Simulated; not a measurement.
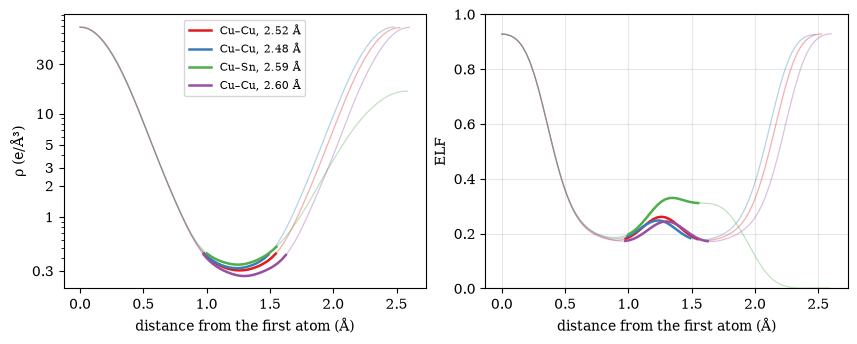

Figure 1: Cu$_{6}$Sn$_{5}$. Valence electron density and electron localisation function along straight lines between neighbouring atoms. Thin, pale parts lie inside the atomic spheres.

Space group C2/c; computed without spin polarisation.

Computed with DFT LDA, scalar-relativistic, plane waves, PAW.

In a PAW calculation such maps are meaningful between the atoms, not at the nuclei.

What can be read from the curves?

Answer. Cu–Cu (2.52 Å): the density is about 0.3 e/Å³ at the midpoint; the ELF is about 0.25 at the midpoint (no shared electron pair shows on this line).
Cu–Cu (2.48 Å): ρ is about 0.32 e/Å³ halfway; the ELF is about 0.25 at the midpoint: no localised pair shows between them.
Cu–Sn (2.59 Å): ρ at the midpoint is about 0.35 e/Å³; the ELF is about 0.35 at the midpoint.
Cu–Cu (2.60 Å): ρ is about 0.27 e/Å³ halfway; the ELF is about 0.25 at the midpoint; no localised pair shows between them.

The LDA cell relaxation behind this (22 atoms in its input) needed 9.6 min (wall time) on 8 threads of Intel Xeon Platinum 8488C (Sapphire Rapids), with a peak memory of 8.1 GiB. The host was shared, and the program was a development build.
